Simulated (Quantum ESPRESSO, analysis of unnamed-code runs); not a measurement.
**Vibrations at N_C in SiC (P6_3mc) from displaced atoms (Quantum ESPRESSO)**

Aim: the highest vibrational modes at N_C in SiC (P6_3mc), charge 0, from forces under small displacements. Model: a cell of 108 host atoms with 1 C taken out and 1 N put in.

Program: Quantum ESPRESSO 7.5. Level of theory: Quantum ESPRESSO plane-wave DFT, PBE, GBRV 1.5 PBE potentials; relaxation and finite-displacement force constants of a defect supercell. Results are calculated unless marked as measured.

## 1. The starting structure

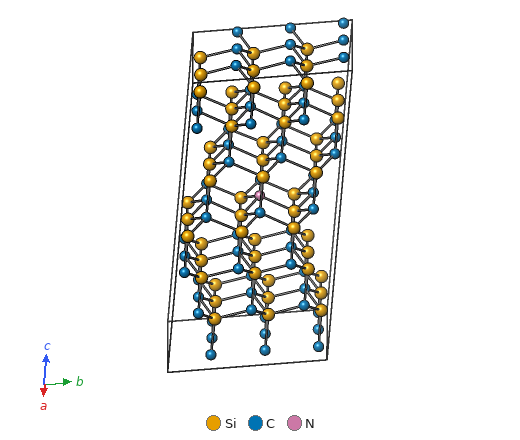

Start, viewed slightly off an axis; silicon orange, carbon blue, nitrogen pink. Bonds to atoms that aren't drawn are left out. Some periodic images of atoms are drawn too.

The cell holds 108 atoms: 54 Si, 53 C and 1 N. Its edges and angles: a = 9.282 Å, b = 9.282 Å, c = 15.181 Å, α = 90.0°, β = 90.0°, γ = 120.0°. It derives from SiC. Nearest the centre at fractional (0.556, 0.444, 0.542): N59 at 0.03 Å, Si89 at 1.88 Å, Si51 at 1.89 Å, Si101 at 1.90 Å, Si53 at 1.91 Å, C23 at 3.08 Å, C57 at 3.09 Å, C93 at 3.09 Å.

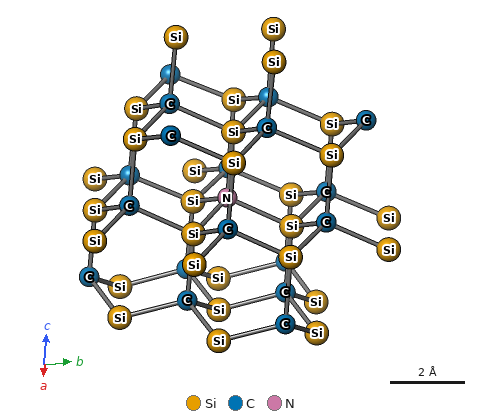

The atoms within 5 Å of the centre.

The host's cell was relaxed beforehand at this level; the supercell's shortest repeat is 9.3 Å, and it is sampled at the zone centre.

## 2. Relaxation

Harmonic modes want a structure without forces; the start is slightly displaced and has no symmetry.

The input, pw.in:

```
&CONTROL
  calculation = 'relax'
  prefix = 'pwscf'
  outdir = './tmp'
  pseudo_dir = './pseudo'
  tprnfor = .true.
  disk_io = 'low'
  nstep = 90
  forc_conv_thr = 0.00047
  etot_conv_thr = 0.0001
/
&SYSTEM
  ibrav = 0
  A = 9.28191575
  nat = 108
  ntyp = 3
  ecutwfc = 45
  ecutrho = 360
  nbnd = 225
  occupations = 'smearing'
  smearing = 'fd'
  degauss = 0.00073499
  nspin = 2
  starting_magnetization(1) = 0.125
  starting_magnetization(2) = 0.125
  starting_magnetization(3) = 0.1
  tot_magnetization = 1
  nosym = .true.
/
&ELECTRONS
  conv_thr = 1d-07
  electron_maxstep = 100
  mixing_beta = 0.3
/
&IONS
  ion_dynamics = 'bfgs'
/
ATOMIC_SPECIES
Si    28.0850 si_pbe_v1.uspp.F.UPF
C     12.0110 c_pbe_v1.2.uspp.F.UPF
N     14.0070 n_pbe_v1.2.uspp.F.UPF
CELL_PARAMETERS alat
   1.0000000002    0.0000000000    0.0000000000
  -0.5000000001    0.8660254220    0.0000000000
   0.0000000000    0.0000000000    1.6355445172
ATOMIC_POSITIONS alat
Si     0.0000019863    0.1929328812    1.3619530589
Si     0.1652274313    0.0954902772    0.5430212735
Si     0.1667638632    0.0983908950    1.0893002112
[... 5 atom lines left out ...]
C      0.0002533152    0.1921480058    1.1538934472
[... 1 atom line left out ...]
C      0.1641938991    0.0954529748    0.8840882525
[... 3 atom lines left out ...]
Si    -0.0019797445    0.3850232327    1.0922915601
[... 7 atom lines left out ...]
C      0.0014524452    0.3867509177    0.8835307027
[... 5 atom lines left out ...]
Si    -0.3336521537    0.5755498979    0.8173040020
[... 2 atom lines left out ...]
C     -0.3316330491    0.5773415554    0.6132411794
[... 6 atom lines left out ...]
Si     0.5000570269    0.0945209506    1.0905155512
[... 1 atom line left out ...]
Si     0.3334776568   -0.0009551288    0.8171309423
[... 2 atom lines left out ...]
C      0.3345562574   -0.0013663618    0.6135572921
C      0.3335449549    0.1899664993    1.1599793273
[... 1 atom line left out ...]
C      0.4997416495    0.0946491552    0.8874449505
[... 2 atom lines left out ...]
Si     0.3330843225    0.3864611601    0.5446453528
Si     0.3322111472    0.3843722483    1.0891902804
[... 1 atom line left out ...]
Si     0.1644388270    0.2873712408    0.8199956538
[... 2 atom lines left out ...]
C      0.1656452409    0.2858292527    0.6134860820
C      0.1666287786    0.4812406887    1.1567448761
[... 1 atom line left out ...]
N      0.3315423350    0.3829349090    0.8878278646
[... 2 atom lines left out ...]
Si     0.1661788365    0.6733305874    0.5446597307
Si     0.1685679596    0.6746750641    1.0907139389
[... 1 atom line left out ...]
Si     0.0015618227    0.5771228901    0.8181983303
[... 2 atom lines left out ...]
C      0.0013925839    0.5781484981    0.6137102153
[... 2 atom lines left out ...]
C      0.1666466207    0.6749323652    0.8830131324
[... 9 atom lines left out ...]
C      0.6659229709    0.1936511355    1.1578273570
[... 4 atom lines left out ...]
Si     0.6651464545    0.3867273092    0.5448785515
Si     0.6667442375    0.3848137899    1.0901576960
[... 1 atom line left out ...]
Si     0.4983146772    0.2895011158    0.8162168467
[... 2 atom lines left out ...]
C      0.5023600842    0.2879259681    0.6135455436
C      0.5006119563    0.4769016039    1.1583653005
[... 1 atom line left out ...]
C      0.6662313914    0.3846121123    0.8875895986
[... 3 atom lines left out ...]
Si     0.5010809722    0.6737533324    1.0904438794
[... 1 atom line left out ...]
Si     0.3357765190    0.5782482984    0.8172281470
[... 2 atom lines left out ...]
C      0.3315410524    0.5772422300    0.6137102782
C      0.3326989736    0.7694331417    1.1576034442
[... 1 atom line left out ...]
C      0.4986192596    0.6750048571    0.8844242614
C      0.3342658656    0.7722639367    0.0673905396
K_POINTS gamma
```

Command:

```sh
$ OMP_NUM_THREADS=1 mpirun -n 4 pw.x -in pw.in > pw.out
```

Output:

```text
[shortened: banners, details of potentials and solvers, and blank lines are left out]
     gamma-point specific algorithms are used
     one sub-group per band group will be used
     scalapack distributed-memory algorithm (size of sub-group:  2*  2 procs)
     bravais-lattice index     =            0
     lattice parameter (alat)  =      17.5403  a.u.
     unit-cell volume          =    7643.6797 (a.u.)^3
     number of atoms/cell      =          108
     number of atomic types    =            3
     number of electrons       =       433.00 (up: 217.00, down: 216.00)
     number of Kohn-Sham states=          225
     kinetic-energy cutoff     =      45.0000  Ry
     charge density cutoff     =     360.0000  Ry
     scf convergence threshold =      1.0E-07
     mixing beta               =       0.3000
     number of iterations used =            8  plain     mixing
     energy convergence thresh.=      1.0E-04
     force convergence thresh. =      4.7E-04
     Exchange-correlation= SLA  PW   PBE  PBE
                           (   1   4   3   4   0   0   0)
     nstep                     =           90
     crystal axes: (cart. coord. in units of alat)
               a(1) = (   1.000000   0.000000   0.000000 )
               a(2) = (  -0.500000   0.866025   0.000000 )
               a(3) = (   0.000000   0.000000   1.635545 )
     PseudoPot. # 1 for Si read from file:
     si_pbe_v1.uspp.F.UPF
     Pseudo is Ultrasoft + core correction, Zval =  4.0
[...]
PseudoPot. # 2 for C  read from file:
     c_pbe_v1.2.uspp.F.UPF
     Pseudo is Ultrasoft + core correction, Zval =  4.0
     PseudoPot. # 3 for N  read from file:
     n_pbe_v1.2.uspp.F.UPF
     Pseudo is Ultrasoft + core correction, Zval =  5.0
     atomic species   valence    mass     pseudopotential
     Si                4.00    28.08500     Si( 1.00)
     C                 4.00    12.01100     C ( 1.00)
     N                 5.00    14.00700     N ( 1.00)
     Starting magnetic structure
     atomic species   magnetization
     Si              0.125
     C               0.125
     N               0.100
     No symmetry found
     site n.     atom                  positions (alat units)
         1        Si     tau(   1) = (   0.0000020   0.1929329   1.3619531  )
         2        Si     tau(   2) = (   0.1652274   0.0954903   0.5430213  )
         3        Si     tau(   3) = (   0.1667639   0.0983909   1.0893002  )
         4        Si     tau(   4) = (  -0.0010027   0.1932417   0.2729001  )
[...]
number of k points=     1  Fermi-Dirac smearing, width (Ry)=  0.0007
                       cart. coord. in units 2pi/alat
        k(    1) = (   0.0000000   0.0000000   0.0000000), wk =   1.0000000
     Dense  grid:   440658 G-vectors     FFT dimensions: ( 108, 108, 180)
     Smooth grid:   155936 G-vectors     FFT dimensions: (  75,  75, 125)
     Generating pointlists ...
     new r_m :   0.0818 (alat units)  1.4346 (a.u.) for type    1
     new r_m :   0.0818 (alat units)  1.4346 (a.u.) for type    2
     new r_m :   0.0831 (alat units)  1.4570 (a.u.) for type    3
     starting charge     432.9616, renormalised to     433.0000
     Self-consistent Calculation
     iteration #  1     ecut=    45.00 Ry     beta= 0.30
     total energy              =   -1146.06657423 Ry
     estimated scf accuracy    <      24.23765293 Ry
     total magnetization       =     1.00 Bohr mag/cell
     absolute magnetization    =     2.34 Bohr mag/cell
     iteration #  2     ecut=    45.00 Ry     beta= 0.30
     total energy              =   -1146.90582115 Ry
     estimated scf accuracy    <       3.56176132 Ry
     total magnetization       =     1.00 Bohr mag/cell
[...]
[... 68 further cycles ...]
[...]
iteration #  7     ecut=    45.00 Ry     beta= 0.30
     total energy              =   -1147.97621764 Ry
     estimated scf accuracy    <          1.7E-09 Ry
     total magnetization       =     1.00 Bohr mag/cell
     absolute magnetization    =     1.22 Bohr mag/cell
     iteration #  8     ecut=    45.00 Ry     beta= 0.30
     Magnetic moment per site  (integrated on atomic sphere of radius R)
     atom   1 (R=0.082)  charge=  0.8537  magn=  0.0011
     atom   2 (R=0.082)  charge=  0.8521  magn=  0.0006
     atom   3 (R=0.082)  charge=  0.8552  magn=  0.0031
     atom   4 (R=0.082)  charge=  0.8553  magn=  0.0004
[...]
End of self-consistent calculation
 ------ SPIN UP ------------
          k = 0.0000 0.0000 0.0000 ( 19510 PWs)   bands (ev):
    -6.9078  -5.8228  -5.4039  -5.2436  -4.1587  -4.1580  -4.1148  -4.1143
    -4.0984  -4.0217  -3.9104  -3.8528  -3.6907  -3.6902  -3.6467  -3.6460
    -3.6403  -3.6276  -3.5967  -3.5957  -3.5773  -3.5764  -3.5706  -2.9730
    -2.4167  -2.3187  -2.3181  -2.3134  -2.2838  -2.2830  -2.2620  -2.2603
[...]
12.2617
 ------ SPIN DOWN ----------
          k = 0.0000 0.0000 0.0000 ( 19510 PWs)   bands (ev):
    -6.8321  -5.8128  -5.3937  -5.2252  -4.1416  -4.1410  -4.1052  -4.1048
    -4.0908  -4.0068  -3.9002  -3.8459  -3.6761  -3.6756  -3.6367  -3.6361
    -3.6233  -3.6193  -3.5888  -3.5878  -3.5726  -3.5717  -3.5649  -2.9556
    -2.4095  -2.3082  -2.3076  -2.3025  -2.2767  -2.2759  -2.2555  -2.2538
[...]
12.2942
     the spin up/dw Fermi energies are    11.8826    9.9690 ev
!    total energy              =   -1147.97621764 Ry
     estimated scf accuracy    <          4.7E-10 Ry
     smearing contrib. (-TS)   =      -0.00000000 Ry
     internal energy E=F+TS    =   -1147.97621764 Ry
     The total energy is F=E-TS. E is the sum of the following terms:
     one-electron contribution =     289.42018260 Ry
     hartree contribution      =     132.35199238 Ry
     xc contribution           =    -439.75993807 Ry
     ewald contribution        =   -1129.98845454 Ry
     total magnetization       =     1.00 Bohr mag/cell
     absolute magnetization    =     1.22 Bohr mag/cell
     convergence has been achieved in   8 iterations
     Forces acting on atoms (cartesian axes, Ry/au):
     atom    1 type  1   force =    -0.00010594   -0.00037565    0.00002199
     atom    2 type  1   force =     0.00015060   -0.00030903   -0.00009133
     atom    3 type  1   force =     0.00013315    0.00003996    0.00016849
     atom    4 type  1   force =     0.00014712   -0.00002850   -0.00003901
[...]
Total force =     0.003394     Total SCF correction =     0.000050
     Energy error            =      3.6E-05 Ry
     Gradient error          =      6.0E-04 Ry/Bohr
     number of scf cycles    =   9
     number of bfgs steps    =   8
     energy             old  =   -1147.9761820505 Ry
     energy             new  =   -1147.9762176368 Ry
     CASE: energy            _new < energy            _old
     new trust radius        =       0.0016657261 bohr
     new conv_thr            =       0.0000000010 Ry
ATOMIC_POSITIONS (alat)
Si              -0.0005640283        0.1922722577        1.3623941363
Si               0.1666348340        0.0959261790        0.5451492384
Si               0.1667184978        0.0959167548        1.0899622039
Si              -0.0003919902        0.1923472827        0.2724541802
[...]
Generating pointlists ...
     Self-consistent Calculation
     iteration #  1     ecut=    45.00 Ry     beta= 0.30
     total energy              =   -1147.97623205 Ry
     estimated scf accuracy    <       0.00000747 Ry
     total magnetization       =     1.00 Bohr mag/cell
     absolute magnetization    =     1.22 Bohr mag/cell
     iteration #  2     ecut=    45.00 Ry     beta= 0.30
     total energy              =   -1147.97623212 Ry
     estimated scf accuracy    <       0.00000172 Ry
     total magnetization       =     1.00 Bohr mag/cell
[...]
iteration #  6     ecut=    45.00 Ry     beta= 0.30
     total energy              =   -1147.97623234 Ry
     estimated scf accuracy    <          3.7E-09 Ry
     total magnetization       =     1.00 Bohr mag/cell
     absolute magnetization    =     1.22 Bohr mag/cell
     iteration #  7     ecut=    45.00 Ry     beta= 0.30
     Magnetic moment per site  (integrated on atomic sphere of radius R)
     atom   1 (R=0.082)  charge=  0.8537  magn=  0.0011
     atom   2 (R=0.082)  charge=  0.8521  magn=  0.0006
     atom   3 (R=0.082)  charge=  0.8552  magn=  0.0031
     atom   4 (R=0.082)  charge=  0.8552  magn=  0.0004
[...]
End of self-consistent calculation
 ------ SPIN UP ------------
          k = 0.0000 0.0000 0.0000 ( 19510 PWs)   bands (ev):
    -6.9060  -5.8227  -5.4037  -5.2435  -4.1585  -4.1584  -4.1148  -4.1147
    -4.0985  -4.0214  -3.9104  -3.8527  -3.6908  -3.6904  -3.6468  -3.6468
    -3.6396  -3.6277  -3.5963  -3.5959  -3.5770  -3.5766  -3.5708  -2.9730
    -2.4166  -2.3185  -2.3183  -2.3130  -2.2837  -2.2834  -2.2621  -2.2600
[...]
12.2611
 ------ SPIN DOWN ----------
          k = 0.0000 0.0000 0.0000 ( 19510 PWs)   bands (ev):
    -6.8303  -5.8127  -5.3936  -5.2252  -4.1414  -4.1413  -4.1052  -4.1051
    -4.0909  -4.0065  -3.9003  -3.8458  -3.6762  -3.6758  -3.6368  -3.6368
    -3.6227  -3.6194  -3.5884  -3.5880  -3.5723  -3.5719  -3.5651  -2.9556
    -2.4095  -2.3080  -2.3078  -2.3021  -2.2767  -2.2764  -2.2555  -2.2535
[...]
12.2940
     the spin up/dw Fermi energies are    11.8825    9.9690 ev
!    total energy              =   -1147.97623234 Ry
     estimated scf accuracy    <          8.9E-10 Ry
     smearing contrib. (-TS)   =      -0.00000000 Ry
     internal energy E=F+TS    =   -1147.97623234 Ry
     The total energy is F=E-TS. E is the sum of the following terms:
     one-electron contribution =     289.41969986 Ry
     hartree contribution      =     132.35229734 Ry
     xc contribution           =    -439.75997580 Ry
     ewald contribution        =   -1129.98825373 Ry
     total magnetization       =     1.00 Bohr mag/cell
     absolute magnetization    =     1.22 Bohr mag/cell
     convergence has been achieved in   7 iterations
     Forces acting on atoms (cartesian axes, Ry/au):
     atom    1 type  1   force =    -0.00007049   -0.00021832   -0.00002661
     atom    2 type  1   force =     0.00006818   -0.00004406   -0.00013453
     atom    3 type  1   force =    -0.00009366   -0.00001507    0.00017507
     atom    4 type  1   force =     0.00011794    0.00002861    0.00001561
[...]
Total force =     0.002473     Total SCF correction =     0.000051
     Energy error            =      1.5E-05 Ry
     Gradient error          =      3.8E-04 Ry/Bohr
     bfgs converged in  10 scf cycles and   9 bfgs steps
     (criteria: energy <  1.0E-04 Ry, force <  4.7E-04 Ry/Bohr)
     End of BFGS Geometry Optimization
     Final energy             =   -1147.9762323359 Ry
Begin final coordinates
ATOMIC_POSITIONS (alat)
Si              -0.0005640283        0.1922722577        1.3623941363
Si               0.1666348340        0.0959261790        0.5451492384
Si               0.1667184978        0.0959167548        1.0899622039
Si              -0.0003919902        0.1923472827        0.2724541802
[...]
End final coordinates
   JOB DONE.
```

It took 24 min on 4 MPI ranks of Arm Neoverse V1, shared host; peak memory 3.4 GiB; 1.6 h of CPU time.

Relaxation path:

| step | energy less that of the first step (eV) |
| --- | --- |
| 0 | 0.0000 |
| 1 | -0.7158 |
| 2 | -0.8355 |
| 3 | -0.8522 |
| 4 | -0.8638 |
| 5 | -0.8671 |
| 6 | -0.8698 |
| 7 | -0.8709 |
| 8 | -0.8714 |
| 9 | -0.8716 |

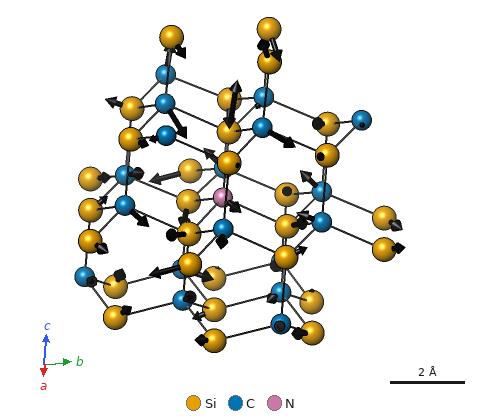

Displacements in the relaxation near the centre, exaggerated; the longest in the cell stands for 0.06 Å.

The atoms that moved most (Å):

```
atom      dx      dy      dz  length
Si51   0.008   0.004   0.059   0.060
 C84   0.025   0.047   0.006   0.054
Si89   0.040  -0.023   0.008   0.046
 C45  -0.004   0.025  -0.037   0.045
 C93  -0.011   0.036  -0.021   0.043
 C79  -0.033   0.019  -0.017   0.042
Si17   0.008  -0.039  -0.012   0.041
  C7   0.026   0.018   0.024   0.040
```

First to last step the energy falls by 0.872 eV; the largest move, 0.06 Å, is that of Si51.

(Part 1 of 2 ends here.)

[Logs are printed without paths, hosts, clocks, repeated set-up lines and the standing remarks that a program may print on its own settings, such as how far it seeks lower states.]

[Hosts, paths, dates, database ids (printed as entryN), source tags and the programs' standing remarks are cut or masked in the printed files.]
